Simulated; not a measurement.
**Molecular dynamics of CH$_{3}$ClF$_{3}$NW (part 1 of 2)**

System: CH$_{3}$ClF$_{3}$NW, SMILES C[N]=[W]([F])([F])([F])[Cl].
Method: RKS revPBE/def2-SVP.

The geometry comes from this level: PBE0-D4/def2-TZVP. Figures and captions count atoms from 1; the log counts them from 0 in places.

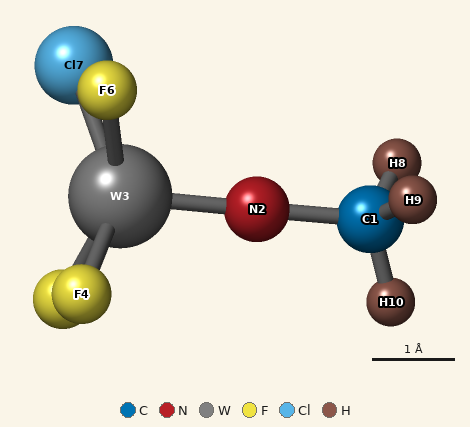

**Figure 1.** The structure as given in the input (ball-and-stick view, seen at a tilt; atoms are numbered from 1 in the order of the input). Sticks mark near contacts. Bond lengths as drawn: Cl–W 2.30 Å, C–H 1.09 Å, C–N 1.41 Å, F–W 1.87 Å and N–W 1.70 Å.

**Input file**
```yaml
crystal:
  periodic: [false, false, false]
  atoms:
    - {symbol: C, position_ang: [0.514231, -1.711432, -0.064734]}
    - {symbol: N, position_ang: [0.073526, -0.368698, -0.011159]}
    - {symbol: W, position_ang: [-0.436056, 1.253140, 0.051550]}
    - {symbol: F, position_ang: [-2.302526, 1.205219, 0.143219]}
    - {symbol: F, position_ang: [-0.690118, 1.704495, -1.740993]}
    - {symbol: F, position_ang: [-0.509907, 1.621197, 1.879278]}
    - {symbol: Cl, position_ang: [1.532000, 2.434848, -0.017385]}
    - {symbol: H, position_ang: [1.606531, -1.735140, -0.115596]}
    - {symbol: H, position_ang: [0.188695, -2.249417, 0.829383]}
    - {symbol: H, position_ang: [0.106723, -2.205313, -0.950662]}
basis:
  gaussian: {orbitals: def2-SVP}
hamiltonian: {xc: {name: revPBE}}
md: {timestep: 2 fs, n_steps: 20, ensemble: nvt_langevin, temperature: 300, initial_velocities: maxwell_boltzmann, friction: 0.01, seed: 786}
```

Machine: 4 threads of Arm Neoverse V1, 23 GiB of memory available, shared host.

Launch command:
```bash
dft run in.yaml --threads 4 --pin off --events-out ev --progress --plain --max-ram 11315MiB
```

**Output**
```
Functional definition: revPBE
  name "revPBE"
  cite "Zhang & Yang, Phys. Rev. Lett. 80, 890 (1998) doi:10.1103/PhysRevLett.80.890"
  cite "Perdew, Burke & Ernzerhof, Phys. Rev. Lett. 77, 3865 (1996) doi:10.1103/PhysRevLett.77.3865"
  parameter kappa = 1.245
  parameter beta = 0.06672455060314922
  exchange = pbe_x(kappa = kappa, mu = beta*pi^2/3)
  correlation = pbe_c(beta = beta)
1450 factors; their error is unknown
mean field evaluation 1: about -25048.0758 eV, gradient 9.4e1 eV
mean field evaluation 2: about -24809.4620 eV, gradient 3.0e2 eV
mean field evaluation 4: about -25058.2613 eV, gradient 6.0e1 eV
mean field evaluation 8: about -25065.5798 eV, gradient 5.1e-1 eV
mean field evaluation 16: about -25065.4971 eV, gradient 3.0e-3 eV
mean field -25065.49705204 eV, -921.1400266585 hartree, gradient 1.2e-5 eV, S^2 0.000000; 0 other end points of the search recorded, 0 dependent functions left out
the calculation of the forces begins
reference -25065.49713919 eV, -921.1400298612 hartree; 37, 37 occupied and 98, 98 virtual orbitals, 1450 factors
md step     0: t =     0.00 fs  T =   270.0 K  F+E_penalty+E_count = -25065.49705204 eV  E_kin = 0.349002 eV  (35 SCF iters)
these checks for a lower state are left out or cut short: starts, cluster_reference, orbital_swaps, neighbouring_geometries, increment
1450 factors; their error is unknown
mean field -25065.47333045 eV, -921.1391549059 hartree, gradient 9.2e-6 eV, S^2 0.000000; 0 other end points of the search recorded, 0 dependent functions left out
[... from here on the field's lines of each further geometry are left out, up to the last ...]
md step     1: t =     2.00 fs  T =   231.4 K  F+E_penalty+E_count = -25065.47333045 eV  E_kin = 0.299118 eV  (34 SCF iters)
md step     2: t =     4.00 fs  T =   201.3 K  F+E_penalty+E_count = -25065.43859019 eV  E_kin = 0.260188 eV  (34 SCF iters)
md step     3: t =     6.00 fs  T =   177.1 K  F+E_penalty+E_count = -25065.42992284 eV  E_kin = 0.228967 eV  (34 SCF iters)
md step     4: t =     8.00 fs  T =   194.1 K  F+E_penalty+E_count = -25065.47980714 eV  E_kin = 0.250921 eV  (34 SCF iters)
md step     5: t =    10.00 fs  T =   240.5 K  F+E_penalty+E_count = -25065.49364857 eV  E_kin = 0.310859 eV  (35 SCF iters)
md step     6: t =    12.00 fs  T =   258.4 K  F+E_penalty+E_count = -25065.50394798 eV  E_kin = 0.334020 eV  (34 SCF iters)
md step     7: t =    14.00 fs  T =   270.5 K  F+E_penalty+E_count = -25065.48249506 eV  E_kin = 0.349669 eV  (34 SCF iters)
md step     8: t =    16.00 fs  T =   227.0 K  F+E_penalty+E_count = -25065.42952925 eV  E_kin = 0.293450 eV  (36 SCF iters)
md step     9: t =    18.00 fs  T =   221.2 K  F+E_penalty+E_count = -25065.43230866 eV  E_kin = 0.285976 eV  (34 SCF iters)
md step    10: t =    20.00 fs  T =   200.7 K  F+E_penalty+E_count = -25065.42560549 eV  E_kin = 0.259461 eV  (33 SCF iters)
md step    11: t =    22.00 fs  T =   190.2 K  F+E_penalty+E_count = -25065.40627119 eV  E_kin = 0.245814 eV  (36 SCF iters)
md step    12: t =    24.00 fs  T =   207.6 K  F+E_penalty+E_count = -25065.40418253 eV  E_kin = 0.268294 eV  (35 SCF iters)
md step    13: t =    26.00 fs  T =   169.6 K  F+E_penalty+E_count = -25065.34133058 eV  E_kin = 0.219231 eV  (36 SCF iters)
md step    14: t =    28.00 fs  T =   130.1 K  F+E_penalty+E_count = -25065.31448559 eV  E_kin = 0.168176 eV  (34 SCF iters)
md step    15: t =    30.00 fs  T =   140.4 K  F+E_penalty+E_count = -25065.31853701 eV  E_kin = 0.181513 eV  (34 SCF iters)
md step    16: t =    32.00 fs  T =   155.1 K  F+E_penalty+E_count = -25065.32328772 eV  E_kin = 0.200547 eV  (36 SCF iters)
md step    17: t =    34.00 fs  T =   210.4 K  F+E_penalty+E_count = -25065.35464371 eV  E_kin = 0.271907 eV  (35 SCF iters)
md step    18: t =    36.00 fs  T =   234.6 K  F+E_penalty+E_count = -25065.35971604 eV  E_kin = 0.303251 eV  (35 SCF iters)
md step    19: t =    38.00 fs  T =   217.1 K  F+E_penalty+E_count = -25065.33260996 eV  E_kin = 0.280670 eV  (34 SCF iters)
the calculation of the forces begins
reference -25065.31996578 eV, -921.1335188584 hartree; 37, 37 occupied and 98, 98 virtual orbitals, 1450 factors
1450 factors; their error is unknown
mean field -25065.31987896 eV, -921.1335156679 hartree, gradient 1.3e-5 eV, S^2 0.000000; 1 other end points of the search recorded, 0 dependent functions left out
the calculation of the forces begins
reference -25065.31996578 eV, -921.1335188584 hartree; 37, 37 occupied and 98, 98 virtual orbitals, 1450 factors
md step    20: t =    40.00 fs  T =   216.7 K  F+E_penalty+E_count = -25065.31987896 eV  E_kin = 0.280165 eV  (36 SCF iters)
```

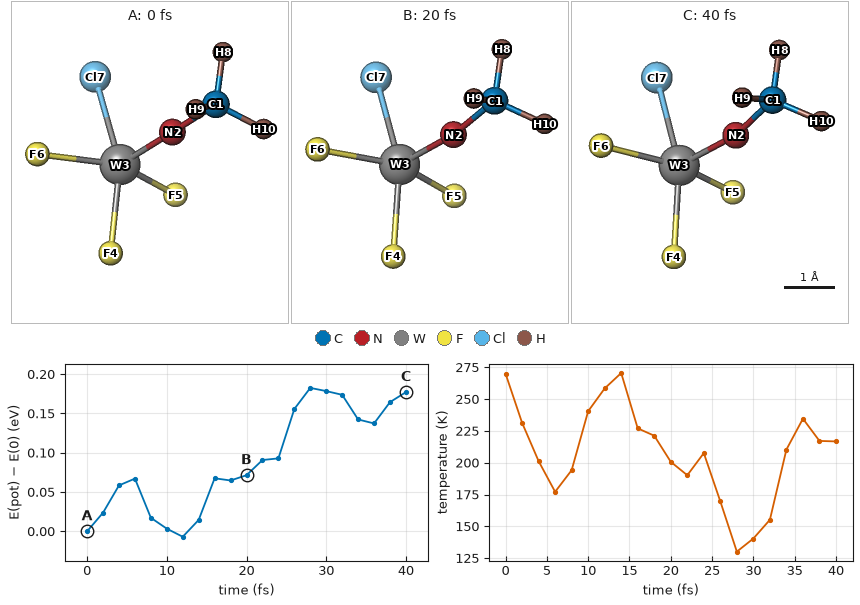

**Figure 2.** Frames of the molecular dynamics (ball-and-stick, seen at a tilt) above the curves, on which the letters mark them. The trajectory kept here has 21 frames over 40 fs. The temperature starts at 270 K, ranges from 130 to 271 K and averages 188 K over the second half. The potential energy ends 0.177 eV above its first value. After an unweighted best fit of the last frame on the first, the root-mean-square displacement is 0.19 Å.

```
Total energy: -25065.31996578 eV, -921.1335188584 hartree
Atom 0 at     0.545578    -1.733676    -0.033581 Å, force    -0.209958    -1.205838     0.988207 eV/Å
Atom 1 at    -0.036254    -0.467077    -0.078524 Å, force    -0.976540     2.859083    -0.387302 eV/Å
Atom 2 at    -0.490601     1.240754     0.060160 Å, force     0.993083    -2.052678    -0.589406 eV/Å
Atom 3 at    -2.376491     1.288027     0.034161 Å, force    -0.203972    -0.030902     0.595503 eV/Å
Atom 4 at    -0.717830     1.802662    -1.732840 Å, force    -0.061444    -0.075155    -0.309235 eV/Å
Atom 5 at    -0.345463     1.388132     1.942666 Å, force    -0.338885     0.291189     0.005627 eV/Å
Atom 6 at     1.494406     2.475507    -0.153929 Å, force     0.000248    -0.154674     0.328830 eV/Å
Atom 7 at     1.620921    -1.625625    -0.213315 Å, force     0.583325    -0.180280    -0.123799 eV/Å
Atom 8 at     0.396823    -2.129424     1.017849 Å, force     0.252189     0.005285    -0.478523 eV/Å
Atom 9 at     0.125907    -2.518193    -0.720075 Å, force    -0.038046     0.543972    -0.029902 eV/Å
Dipole moment:     0.189300    -0.687223     0.097485 e Å
```

**Trajectory as extended XYZ (Å, eV, eV/Å), 21 frames, from step=0 to step=20**
```
10
Properties=species:S:1:pos:R:3:forces:R:3 step=0 time_fs=0.0 energy=-25065.49705 temperature=270.0
C     0.5142   -1.7114   -0.0647   -0.0805   0.2215   0.0096
N     0.0735   -0.3687   -0.0112    0.3288  -1.0900  -0.0423
W    -0.4361    1.2531    0.0515    0.0267   0.9866   0.0237
F    -2.3025    1.2052    0.1432   -0.9980  -0.0646   0.0490
F    -0.6901    1.7045   -1.7410   -0.1407   0.2072  -0.9763
F    -0.5099    1.6212    1.8793   -0.0482   0.1594   0.9952
Cl    1.5320    2.4348   -0.0174    0.6547   0.3633  -0.0278
H     1.6065   -1.7351   -0.1156    0.6016  -0.0838  -0.0297
H     0.1887   -2.2494    0.8294   -0.1502  -0.3616   0.4762
H     0.1067   -2.2053   -0.9507   -0.1942  -0.3380  -0.4776
10
Properties=species:S:1:pos:R:3:forces:R:3 step=1 time_fs=2.0 energy=-25065.47333 temperature=231.4
C     0.5203   -1.7144   -0.0596    0.1850   0.6699  -0.0013
N     0.0585   -0.3616   -0.0073    0.6907  -2.2968  -0.1165
W    -0.4362    1.2509    0.0537   -0.2051   1.8749  -0.2808
F    -2.3002    1.2125    0.1368   -1.0970  -0.0724   0.1003
F    -0.6962    1.7169   -1.7433   -0.0867   0.1231  -0.7739
F    -0.4978    1.6096    1.8796   -0.0688   0.1814   1.1093
Cl    1.5299    2.4360   -0.0276    0.6775   0.3432  -0.0207
H     1.6286   -1.6883   -0.1384   -0.0004  -0.2328   0.1007
H     0.1939   -2.2463    0.8469    0.0517  -0.2667   0.2287
H     0.1100   -2.2031   -0.9510   -0.1469  -0.3238  -0.3456
10
Properties=species:S:1:pos:R:3:forces:R:3 step=2 time_fs=4.0 energy=-25065.43859 temperature=201.3
C     0.5260   -1.7176   -0.0582    0.2762   0.4742   0.2967
N     0.0458   -0.3621   -0.0032    0.8796  -2.8590  -0.1884
W    -0.4367    1.2491    0.0556   -0.3586   2.2872  -0.5584
F    -2.3007    1.2200    0.1291   -1.1026  -0.0730   0.1493
F    -0.7028    1.7286   -1.7466   -0.0290   0.0362  -0.5511
F    -0.4868    1.5989    1.8812   -0.0894   0.1958   1.1595
Cl    1.5275    2.4374   -0.0380    0.6811   0.3168  -0.0131
H     1.6547   -1.6572   -0.1555   -0.6769  -0.3653   0.2146
H     0.1937   -2.2582    0.8763    0.3966   0.1338  -0.5222
H     0.1081   -2.2138   -0.9576    0.0230  -0.1470   0.0132
10
Properties=species:S:1:pos:R:3:forces:R:3 step=3 time_fs=6.0 energy=-25065.42992 temperature=177.1
C     0.5315   -1.7200   -0.0570   -0.0638   0.1969   0.3337
N     0.0345   -0.3704    0.0008    0.8496  -2.6077  -0.2348
W    -0.4376    1.2481    0.0569   -0.3892   2.1188  -0.7908
F    -2.3033    1.2276    0.1210   -1.0399  -0.0647   0.1962
F    -0.7102    1.7394   -1.7504    0.0297  -0.0416  -0.3366
F    -0.4767    1.5888    1.8835   -0.1108   0.2075   1.1546
Cl    1.5253    2.4393   -0.0475    0.6639   0.2867  -0.0071
H     1.6579   -1.6425   -0.1656   -0.6704  -0.4149   0.2447
H     0.1968   -2.2675    0.8899    0.5611   0.3053  -0.8270
H     0.1035   -2.2292   -0.9579    0.1698   0.0137   0.2671
10
Properties=species:S:1:pos:R:3:forces:R:3 step=4 time_fs=8.0 energy=-25065.47981 temperature=194.1
C     0.5350   -1.7221   -0.0536   -0.6326   0.1443  -0.2412
N     0.0263   -0.3844    0.0041    0.5921  -1.6589  -0.2434
W    -0.4386    1.2480    0.0577   -0.3337   1.4826  -0.9273
F    -2.3079    1.2347    0.1131   -0.9078  -0.0503   0.2419
F    -0.7175    1.7492   -1.7548    0.0875  -0.1116  -0.1232
F    -0.4658    1.5791    1.8886   -0.1368   0.2060   1.0415
Cl    1.5233    2.4411   -0.0553    0.6326   0.2588  -0.0042
H     1.6339   -1.6404   -0.1698    0.1095  -0.3612   0.1751
H     0.2157   -2.2638    0.8735    0.3761  -0.0027  -0.2668
H     0.1042   -2.2438   -0.9521    0.2131   0.0931   0.3476
10
Properties=species:S:1:pos:R:3:forces:R:3 step=5 time_fs=10.0 energy=-25065.49365 temperature=240.5
C     0.5358   -1.7237   -0.0518   -0.7288   0.3424  -0.7690
N     0.0209   -0.4023    0.0068    0.1895  -0.2613  -0.2410
W    -0.4404    1.2484    0.0583   -0.2400   0.6028  -0.9501
F    -2.3148    1.2416    0.1057   -0.7170  -0.0357   0.2832
F    -0.7251    1.7590   -1.7601    0.1447  -0.1825   0.1074
F    -0.4555    1.5682    1.8981   -0.1607   0.1868   0.7904
Cl    1.5217    2.4429   -0.0626    0.5781   0.2243   0.0022
H     1.6130   -1.6467   -0.1678    0.8641  -0.2576   0.0518
H     0.2464   -2.2533    0.8507    0.0144  -0.5563   0.6885
H     0.1122   -2.2525   -0.9345    0.0558  -0.0629   0.0367
10
Properties=species:S:1:pos:R:3:forces:R:3 step=6 time_fs=12.0 energy=-25065.50395 temperature=258.4
C     0.5336   -1.7234   -0.0530    0.1318   0.0543  -0.1157
N     0.0157   -0.4211    0.0078   -0.2077   1.1415  -0.2279
W    -0.4426    1.2493    0.0590   -0.1696  -0.2381  -0.8631
F    -2.3233    1.2480    0.0993   -0.4967  -0.0237   0.3175
F    -0.7326    1.7695   -1.7642    0.1917  -0.2476   0.3144
F    -0.4474    1.5555    1.9113   -0.1758   0.1562   0.4460
Cl    1.5206    2.4445   -0.0706    0.5058   0.1796   0.0188
H     1.6246   -1.6588   -0.1659    0.4611  -0.1906   0.0232
H     0.2740   -2.2622    0.8580   -0.0252  -0.4663   0.6102
H     0.1205   -2.2635   -0.9077   -0.2155  -0.3652  -0.5234
```

Cost: the run behind this (10 atoms in its input) needed 44 s of wall time on 4 threads of Arm Neoverse V1. The machine was shared, so the time is rough. The program was a development build.
